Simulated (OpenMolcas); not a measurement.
**Ta⁴⁺ among point charges: CASSCF and CASPT2 levels and susceptibility**

How does a field of 4 point charges split the states of Ta⁴⁺, and what χT follows?

Method: state-averaged CASSCF and CASPT2, spin-orbit coupling by RASSI with atomic mean-field integrals. Code: OpenMolcas 26.06.

**1. Starting point**

* Species: Ta⁴⁺ (tantalum, Z = 73, 69 electrons)
* Basis: ANO-RCC-VTZP [8s7p5d3f2g1h], 104 functions
* Scalar Hamiltonian: DKH2, point nucleus
* Inactive shells: 1s 2s 2p 3s 3p 3d 4s 4p 4d 4f 5s 5p
* Active space: 1 electron in 5 orbitals (5d)
* Some configurations of this space: 5d
* Orbitals: optimised for each spin and parity, averaged over all roots

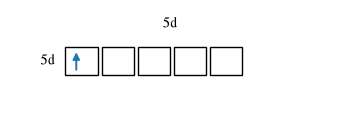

Outer shells as boxes.

The ion sits among 4 point charges of -0.98 e arranged as a tetrahedron (Td), 1.88 Å from the ion.

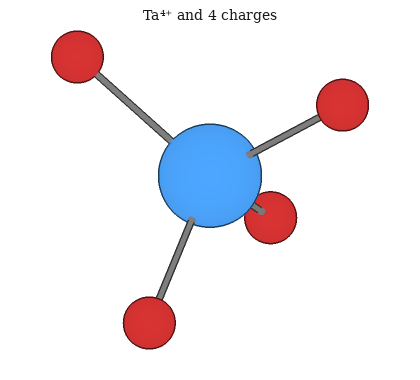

The ion and the point charges (red).

The work runs as a chain of OpenMolcas steps in one folder; each step below is one input file. Labels, J, g values, rates, χT and fits are worked out afterwards by a script from the matrices that RASSI stores.

**2. Basis and integrals**

a.inp

```
&GATEWAY
Coord
1

Ta 0.0 0.0 0.0
Basis=ANO-RCC-VTZP
Group=NoSym
NoMove
AngMom=0.0 0.0 0.0
AMFI
XField
4 Angstrom 0
1.085419 1.085419 1.085419 -0.980000
1.085419 -1.085419 -1.085419 -0.980000
-1.085419 1.085419 -1.085419 -0.980000
-1.085419 -1.085419 1.085419 -0.980000
&SEWARD
```

The program printed:

```text
Basis set label: TA.ANO-RCC...8S7P5D3F2G1H.

      Electronic valence basis set:
      ------------------
      Associated Effective Charge  73.000000 au
      Associated Actual Charge     73.000000 au
      Nuclear Model: Point charge

      Shell  nPrim  nBasis  Cartesian Spherical Contaminant
         s      24       8        X
         p      21       7        X
         d      15       5                 X
         f      11       3                 X
         g       4       2                 X
         h       2       1                 X
                  Relativistic Douglas-Kroll-Hess integrals:
                    - DKH order of Hamiltonian: 2
                    - DKH order of Properties : 0
                  Atomic mean-field integrals
```

**3. Reference wave functions, doublets, 5 roots**

a.inp

```
&RASSCF
FileOrb=start.orb
Symmetry=1
Spin=2
nActEl=1 0 0
Inactive=34
Ras2=5
CIRoot=5 5 1
SDav=5
CIMx=300
Iter=120 100
PrWF=0.3
OrbListing=Nothing
MaxOrb=0
>>> COPY $Project.JobIph JOB001
```

start.orb holds the contracted functions of the basis, ordered by shell, or the orbitals of the step before.

The program printed, shortened:

```text
[...]
      Number of active orbitals                  5
[...]
      Spin quantum number                      0.5
[...]
      Active orbitals                            5
[...]
      Number of CSFs                             5
      Number of root(s) required                 5
[...]
      Convergence after 10 iterations
[...]
      Natural orbitals and occupation numbers for root  1
      sym 1:   0.000000   0.000000   1.000000   0.000000   0.000000
      Natural orbitals and occupation numbers for root  2
      sym 1:   0.000000   0.000000   0.000000   0.000000   1.000000
      Natural orbitals and occupation numbers for root  3
      sym 1:   0.000000   0.000000   0.000000   1.000000   0.000000
::    RASSCF root number  1 Total energy: -15591.45657885
::    RASSCF root number  2 Total energy: -15591.45657885
::    RASSCF root number  3 Total energy: -15591.43779638
::    RASSCF root number  4 Total energy: -15591.43779638
::    RASSCF root number  5 Total energy: -15591.43779638
```

**4. RASSI: spin-orbit coupling between the states**

a.inp

```
&RASSI
NrOfJobIphs=1 5
1 2 3 4 5
IphNames
JOB001
EJob
SpinOrbit
DIPRint=1.0
SOCoupling=1000.0
Subsets=2
Property=9
'ANGMOM' 1 'ANGMOM' 2 'ANGMOM' 3 'MLTPL  1' 1 'MLTPL  1' 2 'MLTPL  1' 3
'AMFI' 1 'AMFI' 2 'AMFI' 3
SOProperty=3
'ANGMOM' 1 'ANGMOM' 2 'ANGMOM' 3
```

The program printed, shortened:

```text
SPIN-FREE ENERGIES:
  (Shifted by EMIN (a.u.) =     -15591.4565788510)
 SF State       Relative EMIN(au)   Rel lowest level(eV)    D:o, cm**(-1)      L_eff
     1             0.0000000000        0.0000000000              0.0000         2.0
     2             0.0000000000        0.0000000000              0.0000         2.0
     3             0.0187824741        0.5110971570           4122.2766         2.0
     4             0.0187824741        0.5110971570           4122.2766         2.0
     5             0.0187824741        0.5110971570           4122.2766         2.0
     Dipole printing threshold changed to   1.00000000E+00
[...]
Eigenvalues of complex Hamiltonian:
   -----------------------------------
  (Shifted by EMIN (a.u.) =     -15591.4565788510)
 SO State       Relative EMIN(au)   Rel lowest level(eV)    D:o, cm**(-1)     J-value
     1            -0.0096380589        0.0000000000              0.0000         1.2
     2            -0.0096380589        0.0000000000              0.0000         1.3
     3            -0.0096380589        0.0000000000              0.0000         1.2
     4            -0.0096380589        0.0000000000              0.0000         1.2
     5             0.0225596748        0.8761449676           7066.5857         1.7
     6             0.0225596748        0.8761449676           7066.5857         1.7
     7             0.0225596748        0.8761449676           7066.5857         2.1
     8             0.0225596748        0.8761449676           7066.5857         2.1
     9             0.0305041906        1.0923262558           8810.2054         1.9
    10             0.0305041906        1.0923262558           8810.2054         1.9
Weights of the five most important spin-orbit-free states for each spin-orbit state.
[...]
```

These steps took 4.6 s in all on 1 thread, shared host.

States without spin-orbit coupling:

| state | degeneracy | E (cm-1) | free-ion L (%) |
| --- | --- | --- | --- |
| 2E | 2 | 0 | D (100) |
| 2T2 | 3 | 4122 | D (100) |

With spin-orbit coupling:

```json
{"E (cm-1)": "0.0", "Degeneracy": "4", "Label": "Γ8", "2S+1": "2", "g": ""}
{"E (cm-1)": "7067", "Degeneracy": "4", "Label": "Γ8", "2S+1": "2", "g": ""}
{"E (cm-1)": "8810", "Degeneracy": "2", "Label": "Γ7", "2S+1": "2", "g": "1.98 1.98 1.98"}
```

Principal g values are given for doublets only; a zero marks a field direction without first-order Zeeman splitting.

Powder χT (cm³ K/mol): 0.21 at 2 K, 0.21 at 5 K, 0.21 at 10 K, 0.21 at 20 K, 0.21 at 50 K, 0.21 at 100 K, 0.21 at 150 K, 0.22 at 200 K, 0.22 at 250 K, 0.22 at 300 K.

A ligand-field fit to the states below 45000 cm-1 gives 10Dq = -4122 cm-1, the gap between the two states.

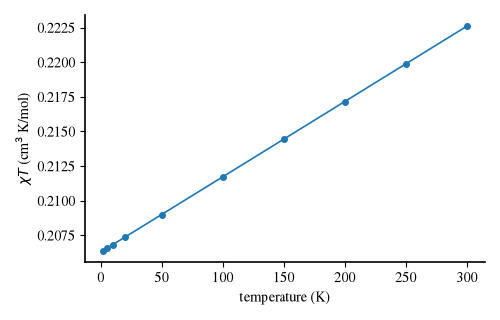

χT against temperature.

**5. CASPT2: IPEA 0.25, imaginary shift 0.1 (closed shells correlated: 4f 5s 5p)**

a.inp

```
>>> COPY JOB001 $Project.JobIph
&CASPT2
Multistate=5 1 2 3 4 5
NoMult
Frozen=23
IPEA=0.25
Imaginary=0.1
MaxIter=60
WThr=0.0 0.3 0.05
PrWF=0.5
NoMix
```

The program printed:

```text
Orbital specifications:
      -----------------------

      Symmetry species                           1
                                                 a
      Frozen orbitals                           23
      Inactive orbitals                         11
      Active orbitals                            5
      Secondary orbitals                        65
      Deleted orbitals                           0
      Number of basis functions                104
Type of calculation                        SS-CASPT2
      Fock operator                              state-specific
      IPEA shift                                 0.25
      Real shift                                 0.00
      Imaginary shift                            0.10
      The input orbitals will be transformed to quasi-canonical
Reference energy:      -15591.4565788510
      E2 (Non-variational):      -1.0876875710
      Shift correction:          -0.0001360685
      E2 (Variational):          -1.0878236395
      Total energy:          -15592.5444024905
      Residual norm:              0.0000001666
      Reference weight:           0.90899
      Contributions to the CASPT2 correlation energy
      Active & Virtual Only:          0.0000000003
      One Inactive Excited:          -0.0613840319
      Two Inactive Excited:          -1.0263035393
Reference energy:      -15591.4565788510
      E2 (Non-variational):      -1.0877136296
      Shift correction:          -0.0001361338
      E2 (Variational):          -1.0878497634
      Total energy:          -15592.5444286144
      Residual norm:              0.0000001988
      Reference weight:           0.90898
      Contributions to the CASPT2 correlation energy
      Active & Virtual Only:          0.0000000003
      One Inactive Excited:          -0.0614114469
      Two Inactive Excited:          -1.0263021830
::    CASPT2 Root  1     Total energy: -15592.54440249
::    CASPT2 Root  2     Total energy: -15592.54442861
::    CASPT2 Root  3     Total energy: -15592.52616285
::    CASPT2 Root  4     Total energy: -15592.52671961
::    CASPT2 Root  5     Total energy: -15592.52671654
```

Time for this run: 4.8 s (1 thread, shared host).

SS-CASPT2: lowest energy less the reference's lowest, -1.0878 hartree; reference weights 0.909.

States without spin-orbit coupling:

| state | degeneracy | E (cm-1) | free-ion L (%) |
| --- | --- | --- | --- |
| 2E | 2 | 0 | D (100) |
| 2T2 | 3 | 3925 | D (100) |

With spin-orbit coupling:

| E (cm-1) | Degeneracy | Label | 2S+1 | g |
| --- | --- | --- | --- | --- |
| 0 | 4 | Γ8 | 2 |  |
| 6990 | 4 | Γ8 | 2 |  |
| 8670 | 2 | Γ7 | 2 | 1.98 1.98 1.98 |

Powder χT (cm³ K/mol): 0.21 at 2 K, 0.21 at 5 K, 0.21 at 10 K, 0.21 at 20 K, 0.21 at 50 K, 0.22 at 100 K, 0.22 at 150 K, 0.22 at 200 K, 0.22 at 250 K, 0.23 at 300 K.

A ligand-field fit to the states below 45000 cm-1 gives 10Dq = -3925 cm-1, the gap between the two states.

**6. The methods side by side**

A. CASSCF
B. SS-CASPT2, IPEA 0.25, imaginary shift 0.1 (closed shells correlated: 4f 5s 5p)

| method | ground state | first state of that spin (cm-1) | first gap with spin-orbit (cm-1) | χT at 300 K |
| --- | --- | --- | --- | --- |
| A | 2E | 2T2 4122 | 7066.6 | 0.22 |
| B | 2E | 2T2 3925 | 6989.7 | 0.23 |

**7. Results**

| quantity | value |
| --- | --- |
| method | SS-CASPT2, IPEA 0.25, imaginary shift 0.1 (closed shells correlated: 4f 5s 5p) |
| spin-free ground state | 2E, 2-fold in its orbital part |
| first state of the same spin within the active space | 2T2 at 3920 cm⁻¹ |
| lowest level | 4-fold Γ8 |
| next level | 6989.7 cm⁻¹ |
| χT at 300 K | 0.23 cm³ K/mol |
| effective moment at 300 K | 1.35 μB |

Cost by method:

| method | time of its own steps | time with the reference |
| --- | --- | --- |
| A. CASSCF | 4.6 s | 4.6 s |
| B. SS-CASPT2, IPEA 0.25, imaginary shift 0.1, +4f 5s 5p | 4.8 s | 9.5 s |

Times are of one thread on a shared host.

What this shows: The spin-free ground state (2E) comes to 100 % from free-ion D terms and keeps the highest spin of the shell. χT at 300 K is 0.23, against 0.38 cm³ K/mol for the spin alone, so orbital moment lowers it. A ligand-field fit to the states below 45000 cm-1 gives 10Dq = -3925 cm-1, the gap between the two states. CASPT2 does not keep the components of a term degenerate, and the means are used. An orbital doublet at a regular site is open to a Jahn-Teller distortion, which this geometry leaves out. The field of point charges can differ much from that of real complexes. This is an electrostatic model: the charges have no orbitals.
